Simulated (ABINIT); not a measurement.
# A GW chain in ABINIT: PbS (Galena)

How does a plane-wave GW calculation on PbS (Galena) run from the first input to the gap?

Main program and level: ABINIT 10.8.3; PBE and many-body steps on it, plane waves.

The database entry behind the starting cell differs from later determinations by our own check (about 0.1 % short), so it need not match the best structure at ambient conditions.

## Step 1: Set-up

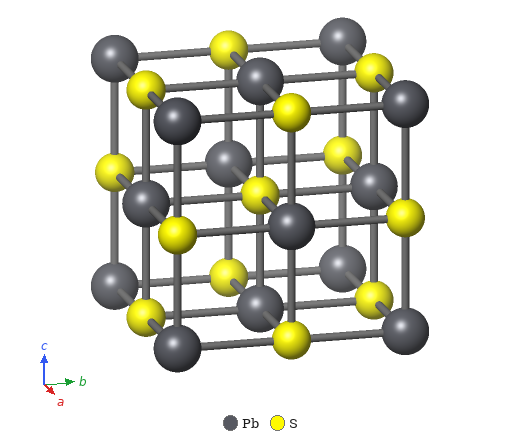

The starting structure, seen slightly off an axis (lead dark grey, sulfur yellow). This picture shows the conventional cell, with its axes. Some periodic images of atoms are drawn too.

The cell and positions come from the Crystallography Open Database and are kept as given unless a step says otherwise. Spin-orbit coupling is left out unless a step names it.

## Step 2: Ground state

This step: ABINIT 10.8.3; DFT, PBE, plane waves, norm-conserving pseudopotentials.

The ground-state density comes first.

run.abi

```
acell 3*1.0 Angstrom
rprim 
  0.000000000000 2.965750000000 2.965750000000
  2.965750000000 -0.000000000000 2.965750000000
  2.965750000000 2.965750000000 0.000000000000
ntypat 2
znucl 82 16
natom 2
typat 1 2
xred 
  0.000000000000 0.000000000000 0.000000000000
  0.500000000000 0.500000000000 0.500000000000
pp_dirpath "pseudos"
pseudos "Pb.upf, S.upf"
ecut 32
ngkpt 6 6 6
nshiftk 1
shiftk 0 0 0
kptopt 1
chksymbreak 0
nband 19
occopt 1
tolvrs 1e-10
nstep 60
prtwf 0
optforces 0
optstress 0
indata_prefix "in"
outdata_prefix "out"
tmpdata_prefix "tmp"
```

Run with:

```bash
$ OMP_NUM_THREADS=1 mpirun -n 4 abinit run.abi > log
```

Numbers of over 12 decimals in the logs are rounded to 6 here.

What it wrote:

```text
.Version 10.8.3 of ABINIT. v10.8.2 released Aug 2026.

 Symmetries : space group Fm -3 m (#225); Bravais cF (face-center cubic)
================================================================================
 Values of the parameters that define the memory need of the present run
     intxc =       0    ionmov =       0      iscf =       7    lmnmax =       7
     lnmax =       7     mgfft =      45  mpssoang =       4    mqgrid =    3001
     natom =       2  nloc_mem =       1    nspden =       1   nspinor =       1
    nsppol =       1      nsym =      48    n1xccc =    2501    ntypat =       2
    occopt =       1   xclevel =       2
-    mband =          19        mffmem =           1         mkmem =           4
       mpw =        3060          nfft =       91125          nkpt =          16
================================================================================
  Rough estimation (10% accuracy) of disk space for files :
================================================================================

--------------------------------------------------------------------------------
------------- Echo of variables that govern the present computation ------------
--------------------------------------------------------------------------------
 -outvars: echo values of preprocessed input variables --------
            acell      1.8897261259E+00  1.8897261259E+00  1.8897261259E+00 Bohr

      chksymbreak           0
             ecut      3.20000000E+01 Hartree
-          fftalg         312

              ixc     -101130
              kpt      0.00000000E+00  0.00000000E+00  0.00000000E+00
                       1.66666667E-01  0.00000000E+00  0.00000000E+00
                       3.33333333E-01  0.00000000E+00  0.00000000E+00
                       5.00000000E-01  0.00000000E+00  0.00000000E+00
                       1.66666667E-01  1.66666667E-01  0.00000000E+00
                       3.33333333E-01  1.66666667E-01  0.00000000E+00
                       5.00000000E-01  1.66666667E-01  0.00000000E+00
                      -3.33333333E-01  1.66666667E-01  0.00000000E+00
                      -1.66666667E-01  1.66666667E-01  0.00000000E+00
   [... 5 further rows ...]
                      -3.33333333E-01  3.33333333E-01  1.66666667E-01
                      -3.33333333E-01  5.00000000E-01  1.66666667E-01
         kptrlatt        6    0    0      0    6    0      0    0    6
          kptrlen      4.75553798E+01
P           mkmem           4
            natom           2
            nband          19
            ngfft          45      45      45
             nkpt          16
            nstep          60
             nsym          48
           ntypat           2
              occ      2.000000  2.000000  2.000000  2.000000  2.000000  2.000000
                       2.000000  2.000000  2.000000  2.000000  2.000000  2.000000
                       2.000000  2.000000  0.000000  0.000000  0.000000  0.000000
                       0.000000
        optforces           0
        optstress           0
            prtwf           0
            rprim      0.0000000000E+00  2.9657500000E+00  2.9657500000E+00
[...]
spgroup         225

           tolvrs      1.00000000E-10

             xred      0.0000000000E+00  0.0000000000E+00  0.0000000000E+00
[...]
znucl       82.00000   16.00000

================================================================================

 chkinp: Checking input parameters for consistency.

================================================================================
== DATASET  1 ==================================================================
-   mpi_nproc: 4, omp_nthreads: 1 (-1 if OMP is not activated)

--- !DatasetInfo
iteration_state: {dtset: 1, }
dimensions: {natom: 2, nkpt: 16, mband: 19, nsppol: 1, nspinor: 1, nspden: 1, mpw: 3060, }
cutoff_energies: {ecut:  32.0, pawecutdg:  -1.0, }
electrons: {nelect:   2.80000000E+01, charge:   0.00000000E+00, occopt:   1.00000000E+00, tsmear:   1.00000000E-02, }

 Real(R)+Recip(G) space primitive vectors, cartesian coordinates (Bohr,Bohr^-1):
 R(1)=  0.0000000  5.6044553  5.6044553  G(1)= -0.0892147  0.0892147  0.0892147
 R(2)=  5.6044553  0.0000000  5.6044553  G(2)=  0.0892147 -0.0892147  0.0892147
 R(3)=  5.6044553  5.6044553  0.0000000  G(3)=  0.0892147  0.0892147 -0.0892147
 Unit cell volume ucvol=  3.5207097E+02 bohr^3
 Angles (23,13,12)=  6.00000000E+01  6.00000000E+01  6.00000000E+01 degrees

 getcut: wavevector=  0.0000  0.0000  0.0000  ngfft=  45  45  45
         ecut(hartree)=     32.000   => boxcut(ratio)=   2.18004

--- Pseudopotential description ------------------------------------------------
- Pb Generated using ONCVPSP code by D. R. Hamann
- 82.00000  22.00000  220131                  znucl, zion, pspdat
12 -101130 3 -1 1692                          pspcod,pspxc,lmax,lloc,mmax
     nproj     2     2     2     1
  pspatm : epsatm=   27.21822286
         --- l  ekb(1:nproj) -->
[...]
3    9.337611
 pspatm: atomic psp has been read  and splines computed

- S Generated using ONCVPSP code by D. R. Hamann
- 16.00000   6.00000  220131                  znucl, zion, pspdat
12 -101130 2 -1 1148                          pspcod,pspxc,lmax,lloc,mmax
     nproj     2     2     2     0
  pspatm : epsatm=    9.04179067
         --- l  ekb(1:nproj) -->
[...]
pspatm: atomic psp has been read  and splines computed

   1.01528038E+03                                ecore*ucvol(ha*bohr**3)
--------------------------------------------------------------------------------

_setup2: Arith. and geom. avg. npw (full set) are    3046.319    3046.299

================================================================================

--- !BeginCycle
iteration_state: {dtset: 1, }
solver: {iscf: 7, nstep: 60, nline: 4, wfoptalg: 0, }
tolerances: {tolvrs: 1.00E-10, }

     iter   Etot(hartree)      deltaE(h)  residm     vres2
 ETOT  1  -220.68025648267    -2.207E+02 2.025E-01 2.587E+02
 ETOT  2  -220.81960154056    -1.393E-01 2.991E-02 6.664E+01
 ETOT  3  -220.82861874230    -9.017E-03 1.168E-03 3.205E-01
 ETOT  4  -220.82863321299    -1.447E-05 1.522E-03 3.308E-02
 ETOT  5  -220.82863816220    -4.949E-06 5.231E-04 1.171E-02
 ETOT  6  -220.82863952394    -1.362E-06 2.774E-04 3.011E-04
 ETOT  7  -220.82863956775    -4.381E-08 4.469E-04 1.062E-06
 ETOT  8  -220.82863956787    -1.193E-10 1.710E-04 9.265E-10
 ETOT  9  -220.82863956789    -1.552E-11 3.188E-04 7.596E-11

 At SCF step    9       vres2   =  7.60E-11 < tolvrs=  1.00E-10 =>converged.

--- !ResultsGS
iteration_state: {dtset: 1, }
comment   : Summary of ground state results
lattice_vectors:
- [  0.0000000,   5.6044553,   5.6044553, ]
- [  5.6044553,  -0.0000000,   5.6044553, ]
- [  5.6044553,   5.6044553,   0.0000000, ]
lattice_lengths: [   7.92590,    7.92590,    7.92590, ]
lattice_angles: [ 60.000,  60.000,  60.000, ] # degrees, (23, 13, 12)
lattice_volume:   3.5207097E+02
convergence: {deltae: -1.552E-11, res2:  7.596E-11, residm:  3.188E-04, diffor:  0.000E+00, }
etotal    :  -2.20828640E+02
entropy   :   0.00000000E+00
fermie    :   2.61321931E-01
cartesian_stress_tensor: null
pressure_GPa: null
xred      :
- [  0.0000E+00,   0.0000E+00,   0.0000E+00, Pb]
- [  5.0000E-01,   5.0000E-01,   5.0000E-01,  S]
cartesian_forces: null
force_length_stats: {min: null, max: null, mean: null, }

 Integrated electronic density in atomic spheres:
 ------------------------------------------------
 Atom  Sphere_radius  Integrated_density
    1        2.00000         17.98879791
    2        2.00000          3.85850451
================================================================================

 ----iterations are completed or convergence reached----

 Mean square residual over all n,k,spin=   11.405E-07; max=  31.883E-05
 reduced coordinates (array xred) for    2 atoms
       0.000000000000      0.000000000000      0.000000000000
       0.500000000000      0.500000000000      0.500000000000
 rms dE/dt=  0.0000E+00; max dE/dt=  0.0000E+00; dE/dt below (all hartree)
    1       0.000000000000      0.000000000000      0.000000000000
    2       0.000000000000      0.000000000000      0.000000000000

 cartesian coordinates (angstrom) at end:
    1      0.000000     0.000000     0.000000
    2      2.965750     2.965750     2.965750
 length scales=  1.889726125908  1.889726125908  1.889726125908 bohr
              =  1.000000000000  1.000000000000  1.000000000000 angstroms
 prteigrs : about to open file out_EIG
 Fermi (or HOMO) energy (hartree) =   0.26132   Average Vxc (hartree)=  -0.36690
 Eigenvalues (hartree) for nkpt=  16  k points:
 kpt#   1, nband= 19, wtk=  0.00463, kpt=  0.0000  0.0000  0.0000 (reduced coord)
  -4.87332   -2.73092   -2.73092   -2.73092   -0.35750   -0.35750   -0.35750   -0.35691
  -0.35691   -0.23845    0.03951    0.18133    0.18133    0.18133    0.45279    0.45279
   0.45279    0.50769    0.50769
 prteigrs : prtvol=0 or 1, do not print more k-points.

--- !EnergyTerms
iteration_state     : {dtset: 1, }
comment             : Components of total free energy in Hartree
kinetic             :  6.27619306944235E+01
hartree             :  6.47170384811410E+01
xc                  : -3.71375939848818E+01
Ewald energy        : -1.19182758947334E+02
psp_core            :  2.88373785379895E+00
local_psp           : -2.10182062179208E+02
non_local_psp       :  1.53110685141707E+01
total_energy        : -2.20828639567890E+02
total_energy_eV     : -6.00905340545637E+03
band_energy         : -2.91494927102677E+01

== END DATASET(S) ==============================================================
================================================================================

 -outvars: echo values of variables after computation  --------
           etotal     -2.2082863957E+02
            nband          19
             nkpt          16
          spgroup         225
 [... the other variables as echoed above ...]

 Calculation completed.
```

It took 13 s on 4 MPI ranks of Arm Neoverse V1, shared host; peak memory 0.32 GiB; 53 s of CPU time.

Numbers from this step:

| Property | Result |
| --- | --- |
| total energy | -6009.0534 eV |
| gap | 0.3622 eV |
| k of the valence top | 0.5, 0, 0 |
| k of the conduction bottom | 0.5, 0, 0 |
| least direct gap | 0.3622 eV |

The gap is direct, at (0.500, 0.000, 0.000).

## Step 3: Bands along the symmetry lines

The cheap functional maps the bands first; the places of the edges decide which points the dearer methods must see.

run.abi

```
acell 3*1.0 Angstrom
rprim 
  0.000000000000 2.965750000000 2.965750000000
  2.965750000000 -0.000000000000 2.965750000000
  2.965750000000 2.965750000000 0.000000000000
ntypat 2
znucl 82 16
natom 2
typat 1 2
xred 
  0.000000000000 0.000000000000 0.000000000000
  0.500000000000 0.500000000000 0.500000000000
pp_dirpath "pseudos"
pseudos "Pb.upf, S.upf"
ecut 32
iscf -2
irdden 1
kptopt 0
nkpt 50
kpt 
  0.00000000 0.00000000 0.00000000
  0.06250000 0.00000000 0.06250000
  0.12500000 0.00000000 0.12500000
  0.18750000 0.00000000 0.18750000
  0.25000000 0.00000000 0.25000000
  0.31250000 0.00000000 0.31250000
  0.37500000 0.00000000 0.37500000
  0.43750000 0.00000000 0.43750000
  0.50000000 0.00000000 0.50000000
  0.51562500 0.03125000 0.51562500
  0.53125000 0.06250000 0.53125000
  0.54687500 0.09375000 0.54687500
  0.56250000 0.12500000 0.56250000
  0.57812500 0.15625000 0.57812500
  0.59375000 0.18750000 0.59375000
  0.60937500 0.21875000 0.60937500
  0.62500000 0.25000000 0.62500000
  0.37500000 0.37500000 0.75000000
  0.32812500 0.32812500 0.65625000
  0.28125000 0.28125000 0.56250000
  0.23437500 0.23437500 0.46875000
  0.18750000 0.18750000 0.37500000
  0.14062500 0.14062500 0.28125000
  0.09375000 0.09375000 0.18750000
  0.04687500 0.04687500 0.09375000
  0.00000000 0.00000000 0.00000000
  0.06250000 0.06250000 0.06250000
  0.12500000 0.12500000 0.12500000
  0.18750000 0.18750000 0.18750000
  0.25000000 0.25000000 0.25000000
  0.31250000 0.31250000 0.31250000
  0.37500000 0.37500000 0.37500000
  0.43750000 0.43750000 0.43750000
  0.50000000 0.50000000 0.50000000
  0.50000000 0.46875000 0.53125000
  0.50000000 0.43750000 0.56250000
  0.50000000 0.40625000 0.59375000
  0.50000000 0.37500000 0.62500000
  0.50000000 0.34375000 0.65625000
  0.50000000 0.31250000 0.68750000
  0.50000000 0.28125000 0.71875000
  0.50000000 0.25000000 0.75000000
  0.50000000 0.21875000 0.71875000
  0.50000000 0.18750000 0.68750000
  0.50000000 0.15625000 0.65625000
  0.50000000 0.12500000 0.62500000
  0.50000000 0.09375000 0.59375000
  0.50000000 0.06250000 0.56250000
  0.50000000 0.03125000 0.53125000
  0.50000000 0.00000000 0.50000000
istwfk *1
nband 21
nbdbuf 2
tolwfr 1e-08
nstep 40
prtwf 0
prtvol 0
indata_prefix "in"
outdata_prefix "out"
tmpdata_prefix "tmp"
```

What it wrote:

```text
.Version 10.8.3 of ABINIT. v10.8.2 released Aug 2026.

 Symmetries : space group Fm -3 m (#225); Bravais cF (face-center cubic)
[... echo of the input left out ...]
== DATASET  1 ==================================================================
-   mpi_nproc: 4, omp_nthreads: 1 (-1 if OMP is not activated)

--- !DatasetInfo
iteration_state: {dtset: 1, }
dimensions: {natom: 2, nkpt: 50, mband: 21, nsppol: 1, nspinor: 1, nspden: 1, mpw: 3071, }
cutoff_energies: {ecut:  32.0, pawecutdg:  -1.0, }
electrons: {nelect:   2.80000000E+01, charge:   0.00000000E+00, occopt:   1.00000000E+00, tsmear:   1.00000000E-02, }

 Real(R)+Recip(G) space primitive vectors, cartesian coordinates (Bohr,Bohr^-1):
 R(1)=  0.0000000  5.6044553  5.6044553  G(1)= -0.0892147  0.0892147  0.0892147
 R(2)=  5.6044553  0.0000000  5.6044553  G(2)=  0.0892147 -0.0892147  0.0892147
 R(3)=  5.6044553  5.6044553  0.0000000  G(3)=  0.0892147  0.0892147 -0.0892147
 Unit cell volume ucvol=  3.5207097E+02 bohr^3
 Angles (23,13,12)=  6.00000000E+01  6.00000000E+01  6.00000000E+01 degrees

 getcut: wavevector=  0.0000  0.0000  0.0000  ngfft=  45  45  45
         ecut(hartree)=     32.000   => boxcut(ratio)=   2.18004

--- Pseudopotential description ------------------------------------------------
- Pb Generated using ONCVPSP code by D. R. Hamann
- 82.00000  22.00000  220131                  znucl, zion, pspdat
12 -101130 3 -1 1692                          pspcod,pspxc,lmax,lloc,mmax
     nproj     2     2     2     1
  pspatm : epsatm=   27.21822286
         --- l  ekb(1:nproj) -->
             0   15.655587    1.914583
             1    7.187683    1.168328
             2    3.424574    0.432546
             3    9.337611
 pspatm: atomic psp has been read  and splines computed

- S Generated using ONCVPSP code by D. R. Hamann
- 16.00000   6.00000  220131                  znucl, zion, pspdat
12 -101130 2 -1 1148                          pspcod,pspxc,lmax,lloc,mmax
     nproj     2     2     2     0
  pspatm : epsatm=    9.04179067
         --- l  ekb(1:nproj) -->
[...]
pspatm: atomic psp has been read  and splines computed

--------------------------------------------------------------------------------

================================================================================
 prteigrs : about to open file out_EIG
 Non-SCF case, kpt    1 (  0.00000  0.00000  0.00000), residuals and eigenvalues=
  6.04E-09  2.03E-09  5.90E-09  8.93E-09  2.60E-09  3.31E-09  8.37E-09  3.12E-09
  5.16E-09  5.40E-09  1.96E-09  2.05E-09  2.42E-09  4.23E-09  7.79E-09  3.12E-09
  6.24E-09  5.78E-09  2.81E-09  5.30E-08  4.39E-05
 -4.8733E+00 -2.7309E+00 -2.7309E+00 -2.7309E+00 -3.5750E-01 -3.5750E-01
 -3.5750E-01 -3.5691E-01 -3.5691E-01 -2.3845E-01  3.9507E-02  1.8133E-01
  1.8133E-01  1.8133E-01  4.5279E-01  4.5279E-01  4.5279E-01  5.0769E-01
[...]
Non-SCF case, kpt    3 (  0.12500  0.00000  0.12500), residuals and eigenvalues=
[...]
6.15E-09  7.06E-09  5.70E-09  2.82E-06  1.65E-04
[...]
Non-SCF case, kpt   49 (  0.50000  0.03125  0.53125), residuals and eigenvalues=
[...]
Non-SCF case, kpt   50 (  0.50000  0.00000  0.50000), residuals and eigenvalues=
[...]
-3.5596E-01 -3.5527E-01 -3.5527E-01 -1.7711E-01 -3.1151E-03  7.0275E-02
  1.3474E-01  1.3474E-01  4.0303E-01  4.6601E-01  4.7002E-01  4.7002E-01
[...]
--- !ResultsGS
iteration_state: {dtset: 1, }
comment   : Summary of ground state results
lattice_vectors:
- [  0.0000000,   5.6044553,   5.6044553, ]
- [  5.6044553,  -0.0000000,   5.6044553, ]
- [  5.6044553,   5.6044553,   0.0000000, ]
lattice_lengths: [   7.92590,    7.92590,    7.92590, ]
lattice_angles: [ 60.000,  60.000,  60.000, ] # degrees, (23, 13, 12)
lattice_volume:   3.5207097E+02
convergence: {deltae:  0.000E+00, res2:  0.000E+00, residm:  9.984E-09, diffor:  0.000E+00, }
etotal    :  -2.20828640E+02
entropy   :   0.00000000E+00
fermie    :   2.61321931E-01
cartesian_stress_tensor: null
pressure_GPa: null
xred      :
- [  0.0000E+00,   0.0000E+00,   0.0000E+00, Pb]
- [  5.0000E-01,   5.0000E-01,   5.0000E-01,  S]
cartesian_forces: null
force_length_stats: {min: null, max: null, mean: null, }

 Integrated electronic density in atomic spheres:
 ------------------------------------------------
 Atom  Sphere_radius  Integrated_density
[...]
================================================================================

 ----iterations are completed or convergence reached----

 Mean square residual over all n,k,spin=   49.333E-10; max=  99.836E-10
 reduced coordinates (array xred) for    2 atoms
       0.000000000000      0.000000000000      0.000000000000
       0.500000000000      0.500000000000      0.500000000000

 cartesian coordinates (angstrom) at end:
    1      0.000000     0.000000     0.000000
    2      2.965750     2.965750     2.965750
 length scales=  1.889726125908  1.889726125908  1.889726125908 bohr
              =  1.000000000000  1.000000000000  1.000000000000 angstroms
 prteigrs : about to open file out_EIG
 Eigenvalues (hartree) for nkpt=  50  k points:
 kpt#   1, nband= 21, wtk=  1.00000, kpt=  0.0000  0.0000  0.0000 (reduced coord)
[...]
kpt#   2, nband= 21, wtk=  1.00000, kpt=  0.0625  0.0000  0.0625 (reduced coord)
[...]
kpt#   3, nband= 21, wtk=  1.00000, kpt=  0.1250  0.0000  0.1250 (reduced coord)
[...]
kpt#  49, nband= 21, wtk=  1.00000, kpt=  0.5000  0.0313  0.5313 (reduced coord)
[...]
0.46530    0.47167    0.66981    0.69970    0.70582
 kpt#  50, nband= 21, wtk=  1.00000, kpt=  0.5000  0.0000  0.5000 (reduced coord)
  -4.87325   -2.73092   -2.73092   -2.73092   -0.36257   -0.35843   -0.35596   -0.35527
  -0.35527   -0.17711   -0.00312    0.07028    0.13474    0.13474    0.40303    0.46601
   0.47002    0.47002    0.66709    0.70583    0.70587

== END DATASET(S) ==============================================================
================================================================================

 -outvars: echo values of variables after computation  --------
            nband          21
             nkpt          50
          spgroup         225
 [... the other variables as echoed above ...]

 Calculation completed.
```

Elapsed: 23 s, on 4 MPI ranks; peak memory 0.3 GiB.

Numbers from this step:

| Quantity | Value |
| --- | --- |
| gap | 0.3622 eV |
| k of the valence top | 0.5, 0.5, 0.5 |
| k of the conduction bottom | 0.5, 0.5, 0.5 |
| least direct gap | 0.3622 eV |

The gap is 0.362 eV, as in the run before at this level.

The electronic bands at the labelled points (eV, zero at the top of the highest filled band):

```
    point  band 11  band 12  band 13  band 14  band 15  band 16  band 17  band 18
        Γ    -6.04    -2.18    -2.18    -2.18     5.21     5.21     5.21     6.70
        X    -7.20    -5.20    -3.44    -3.44     3.86     5.57     5.68     5.68
        U    -7.98    -4.78    -2.94    -2.49     3.32     4.12     5.05     6.22
jump to K    -7.98    -4.78    -2.94    -2.49     3.32     4.12     5.05     6.22
        Γ    -6.04    -2.18    -2.18    -2.18     5.21     5.21     5.21     6.70
        L    -8.84    -1.79    -1.79     0.00     0.36     1.96     1.96     8.66
        W    -7.94    -4.43    -4.43    -1.03     2.19     4.66     4.66     8.15
        X    -7.20    -5.20    -3.44    -3.44     3.86     5.57     5.68     5.68
```

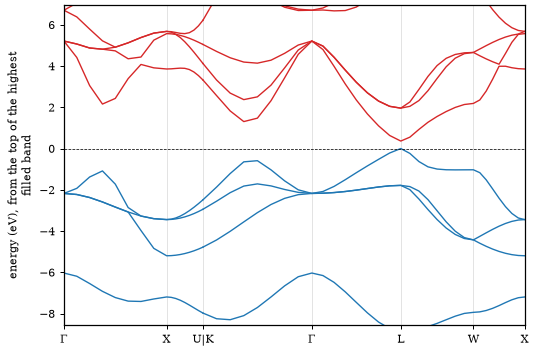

Electronic bands along the path; lines of filled and empty bands in two colours.

(Part 1 of 2 ends here.)

[Paths, hosts, dates, memory and timing lines, banners, echoed tables and standing remarks are left out of the program output.]

[Logs are printed without paths, hosts, clocks, repeated set-up lines and the standing remarks that a program may print on its own settings, such as how far it seeks lower states.]

[Runs of the session that timed out or met a known fault of the program may be left out.]

[Hosts, paths, dates, database ids (printed as entryN), source tags and the programs' standing remarks are cut or masked in the printed files.]

[G0W0 gaps are taken among the corrected bands and points alone; a level outside them can change the order at an edge.]

[Where the unnamed code stands beside ABINIT at settings called matched, ABINIT's density can come from a denser mesh and the files from another edition; pairs whose starting gaps differed by over 0.03 eV were left out, so agreement reads better than it is.]
